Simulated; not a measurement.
# AlH₂ (doublet): correlated methods under varied settings

What do other methods and options give for AlH₂ (doublet) at this geometry, and how long do they take?

Program: an electronic-structure code, Gaussian basis. Level of theory: the settings change from run to run. These are calculated values, not measurements.

18 further runs of the same task are left out: 6 that didn't finish, 12 set aside as unsound or not needed.

## Step 1: The geometry

The geometry is a PBE0/def2-TZVPD stationary point (not a proven minimum) of the parent state, kept for this charge and spin.

3 atoms, charge 0, spin multiplicity 2.

Atoms are counted from 1 here; the program's logs count them from 0.

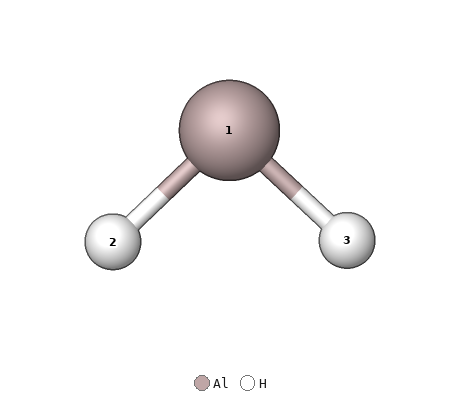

The structure; aluminium light grey, hydrogen white; atoms are numbered from 1 in the order of the file.

## Step 2: MP2 on ROHF/6-31++G**

in.yaml

```yaml
crystal:
  periodic: [false, false, false]
  atoms:
    - {symbol: Al, position_ang: [0.000000, -0.081048, 0.000000]}
    - {symbol: H, position_ang: [0.000000, 1.084792, -1.232881]}
    - {symbol: H, position_ang: [0.000000, 1.084792, 1.232880]}
basis:
  gaussian: {orbitals: "6-31++G**", fitting: {mean_field: def2-universal-jkfit}}
magnetization: {spin_polarized: false, initial_magnetization: 1}
correlation: {method: mp2, electrons: outside_noble_gas}
output: {forces: true}
```

Run with:

```bash
$ dft run in.yaml --threads 1 --pin off --events-out ev --progress --plain --max-ram 2393MiB
```

The program printed:

```text
Functional definition: HF
  name "HF"
  cite "Fock, Z. Phys. 61, 126 (1930) doi:10.1007/BF01340294"
  parent pbe
  exchange = exact_x
  correlation = 0
164 factors; integrals over basis functions are off by at most 4.0e-1 eV
mean field evaluation 1: about -6611.5602 eV, gradient 7.4e0 eV
mean field evaluation 2: about -6612.1601 eV, gradient 2.2e0 eV
mean field evaluation 4: about -6612.2646 eV, gradient 1.3e-1 eV
mean field -6612.26484386 eV, -242.9962510578 hartree, gradient 9.5e-7 eV, S^2 0.750000; 0 other end points of the search recorded, 0 dependent functions left out
mean field evaluation 8: about -6611.5514 eV, gradient 6.5e0 eV
5 core orbitals not correlated: weight in the atoms' cores, before any rotation towards them, 1.000 or more for the frozen orbitals, at most 0.000 for the correlated occupied ones
reference -6612.26484386 eV, -242.9962510578 hartree; 3, 2 occupied and 27, 28 virtual orbitals, 164 factors
second order -1.43337826 eV of doubles, -0.01562014 eV of singles
the calculation of the forces begins
Total energy: -6613.71384226 eV, -243.0495007667 hartree
Atom 0 at     0.000000    -0.081048     0.000000 Å, force     0.000000     2.596011    -0.000000 eV/Å
Atom 1 at     0.000000     1.084792    -1.232881 Å, force    -0.000000    -1.298006     0.219376 eV/Å
Atom 2 at     0.000000     1.084792     1.232880 Å, force    -0.000000    -1.298006    -0.219376 eV/Å
Dipole moment:    -0.000000    -0.412967     0.000000 e Å
```

Run time: 0.12 s. Hardware: 1 thread of Intel Xeon 6975P-C, shared host.

## Step 3: CCSD(T) on UHF/def2-SVP

in.yaml

```yaml
crystal:
  periodic: [false, false, false]
  atoms:
    - {symbol: Al, position_ang: [0.000000, -0.081048, 0.000000]}
    - {symbol: H, position_ang: [0.000000, 1.084792, -1.232881]}
    - {symbol: H, position_ang: [0.000000, 1.084792, 1.232880]}
basis:
  gaussian: {orbitals: def2-SVP}
magnetization: {spin_polarized: true, initial_magnetization: 1}
hamiltonian: {pseudopotentials: {relativity: scalar}}
correlation: {method: ccsd_t, electrons: valence}
output: {forces: true}
```

The command is unchanged.

The program printed (excerpt; [...] marks lines left out):

```text
Functional definition: HF
  name "HF"
  cite "Fock, Z. Phys. 61, 126 (1930) doi:10.1007/BF01340294"
  parent pbe
[...]
264 factors; integrals over basis functions are off by at most 7.7e-4 eV
[...]
mean field -6621.28164300 eV, -243.3276123143 hartree, gradient 2.2e-6 eV, S^2 0.755742; 2 other end points of the search recorded, 0 dependent functions left out
determinant -6621.28164300 eV, -243.3276123143 hartree, with singles and doubles -6623.30614251 eV, -243.4020112990 hartree
determinant -6618.64717325 eV, -243.2307973367 hartree, with singles and doubles -6620.93233640 eV, -243.3147755337 hartree
determinant -6618.09671397 eV, -243.2105683315 hartree, with singles and doubles -6620.44299086 eV, -243.2967924165 hartree
5 core orbitals not correlated: weight in the atoms' cores, before any rotation towards them, 1.000 or more for the frozen orbitals, at most 0.000 for the correlated occupied ones
reference -6621.28164300 eV, -243.3276123143 hartree; 3, 2 occupied and 20, 21 virtual orbitals, 264 factors
second order -1.50623581 eV of doubles, -0.00000000 eV of singles
cycle   1  -2.02463023 eV  change   -1.3e-4 eV  update   3.7e-4
[...]
cycle   7  -2.02481219 eV  change   -8.6e-7 eV  update   3.3e-7
perturbative correction -0.03357446 eV, -0.0012338387 hartree
[...]
Total energy: -6623.34002965 eV, -243.4032566284 hartree
Relativity: scalar
Atom 0 at     0.000000    -0.081048     0.000000 Å, force     0.000000     2.375598    -0.000000 eV/Å
Atom 1 at     0.000000     1.084792    -1.232881 Å, force    -0.000000    -1.187799     0.143382 eV/Å
Atom 2 at     0.000000     1.084792     1.232880 Å, force     0.000000    -1.187799    -0.143382 eV/Å
Dipole moment:    -0.000000    -0.367224     0.000000 e Å
```

Wall time 0.48 s (1 thread of Intel Xeon 6975P-C, shared host).

From the report: ⟨S²⟩ of the determinant 0.756 (pure doublet: 0.75); correlation -2.0584 eV; T1 0.017; largest double amplitude 0.04.

## Step 4: CASSCF(5,6)/6-31++G**

in.yaml

```yaml
crystal:
  periodic: [false, false, false]
  atoms:
    - {symbol: Al, position_ang: [0.000000, -0.081048, 0.000000]}
    - {symbol: H, position_ang: [0.000000, 1.084792, -1.232881]}
    - {symbol: H, position_ang: [0.000000, 1.084792, 1.232880]}
basis:
  gaussian: {orbitals: "6-31++G**"}
magnetization: {spin_polarized: false, initial_magnetization: 1}
correlation: {active_space: {window: {electrons: 5, orbitals: 6}}}
scf: {lower_state_search: full}
output: {forces: true}
```

Same command.

The program printed (excerpt; [...] marks lines left out):

```text
Functional definition: HF
  name "HF"
  cite "Fock, Z. Phys. 61, 126 (1930) doi:10.1007/BF01340294"
  parent pbe
[...]
295 factors; integrals over basis functions are off by at most 7.1e-4 eV
[...]
mean field -6612.26435828 eV, -242.9962332132 hartree, gradient 1.1e-6 eV, S^2 0.750000; 3 other end points of the search recorded, 0 dependent functions left out
reference -6612.26435828 eV, -242.9962332132 hartree; 8, 7 occupied and 27, 28 virtual orbitals, 295 factors
state -6613.23847050 eV, -243.0320311767 hartree
[...]
Total energy: -6613.23847050 eV, -243.0320311767 hartree
Atom 0 at     0.000000    -0.081048     0.000000 Å, force    -0.000000     1.869367    -0.000000 eV/Å
Atom 1 at     0.000000     1.084792    -1.232881 Å, force     0.000000    -0.934683    -0.094742 eV/Å
Atom 2 at     0.000000     1.084792     1.232880 Å, force     0.000000    -0.934683     0.094742 eV/Å
Dipole moment:     0.000000    -0.375306     0.000000 e Å
```

It took 0.33 s on 1 thread of Intel Xeon 6975P-C, shared host.

From the report: 300 determinants; active occupations 1.97, 1.96, 1.00, 0.03, 0.03, 0.01.

## Step 5: BCCD on UHF/cc-pVTZ

in.yaml

```yaml
crystal:
  periodic: [false, false, false]
  atoms:
    - {symbol: Al, position_ang: [0.000000, -0.081048, 0.000000]}
    - {symbol: H, position_ang: [0.000000, 1.084792, -1.232881]}
    - {symbol: H, position_ang: [0.000000, 1.084792, 1.232880]}
basis:
  gaussian: {orbitals: cc-pVTZ}
magnetization: {spin_polarized: true, initial_magnetization: 1}
correlation: {method: bccd, electrons: outside_noble_gas, diis_vectors: 1}
output: {forces: true}
```

Launched as before.

The program printed (excerpt; [...] marks lines left out):

```text
Functional definition: HF
  name "HF"
  cite "Fock, Z. Phys. 61, 126 (1930) doi:10.1007/BF01340294"
  parent pbe
[...]
367 factors; integrals over basis functions are off by at most 6.7e-4 eV
[...]
mean field -6612.94436060 eV, -243.0212228372 hartree, gradient 1.4e-6 eV, S^2 0.758320; 2 other end points of the search recorded, 0 dependent functions left out
determinant -6612.94436060 eV, -243.0212228372 hartree, with singles and doubles -6615.43719190 eV, -243.1128326980 hartree
determinant -6610.29880404 eV, -242.9240004272 hartree, with singles and doubles -6613.04297060 eV, -243.0248466880 hartree
determinant -6609.79718714 eV, -242.9055663458 hartree, with singles and doubles -6612.59326884 eV, -243.0083204533 hartree
5 core orbitals not correlated: weight in the atoms' cores, before any rotation towards them, 1.000 or more for the frozen orbitals, at most 0.000 for the correlated occupied ones
reference -6612.94436060 eV, -243.0212228372 hartree; 3, 2 occupied and 54, 55 virtual orbitals, 367 factors
second order -1.87173326 eV of doubles, -0.00000000 eV of singles
cycle   1  -2.40689178 eV  change   -1.5e-1 eV  update   1.7e-2
[...]
cycle  13  -2.41323036 eV  change    5.9e-7 eV  update   1.2e-6
[...]
Total energy: -6615.35759096 eV, -243.1099074172 hartree
Atom 0 at     0.000000    -0.081048     0.000000 Å, force     0.000000     2.281295    -0.000000 eV/Å
Atom 1 at     0.000000     1.084792    -1.232881 Å, force     0.000000    -1.140647     0.099975 eV/Å
Atom 2 at     0.000000     1.084792     1.232880 Å, force    -0.000000    -1.140647    -0.099975 eV/Å
Dipole moment:     0.000000    -0.344904     0.000000 e Å
```

Run time: 2.6 s. Hardware: 1 thread of Intel Xeon 6975P-C, shared host; peak memory 0.28 GiB.

From the report: ⟨S²⟩ of the determinant 0.758 (pure doublet: 0.75); correlation -2.4132 eV; largest double amplitude 0.04.

## Step 6: The runs in one table

Where basis and cores are those of an earlier FCI/6-31++G** run (-6614.2448 eV), and the state is the same kind, the miss against it is given.

```tsv
level	correlated	functions	energy (eV)	from FCI (meV)	time
MP2 on ROHF/6-31++G**	outside noble gas	35	-6613.7138	531.0	0.12 s
CCSD(T) on UHF/def2-SVP (relativity set)	valence	28	-6623.3400		0.48 s
CASSCF(5,6)/6-31++G**		35	-6613.2385	1006.3	0.33 s
BCCD on UHF/cc-pVTZ	outside noble gas	62	-6615.3576		2.6 s
```

## Step 7: Summary of results

```
quantity                          value
    runs                              4
quickest  MP2 on ROHF/6-31++G**, 0.12 s
 slowest     BCCD on UHF/cc-pVTZ, 2.6 s
```

In words: Total energies in different bases, with other cores or another treatment of relativity can't be set against each other. BCCD on UHF/cc-pVTZ took 22 times as long as MP2 on ROHF/6-31++G**; the jobs differ in more than the method. Hartree-Fock, CASSCF and CASCI lack dynamic correlation by design.
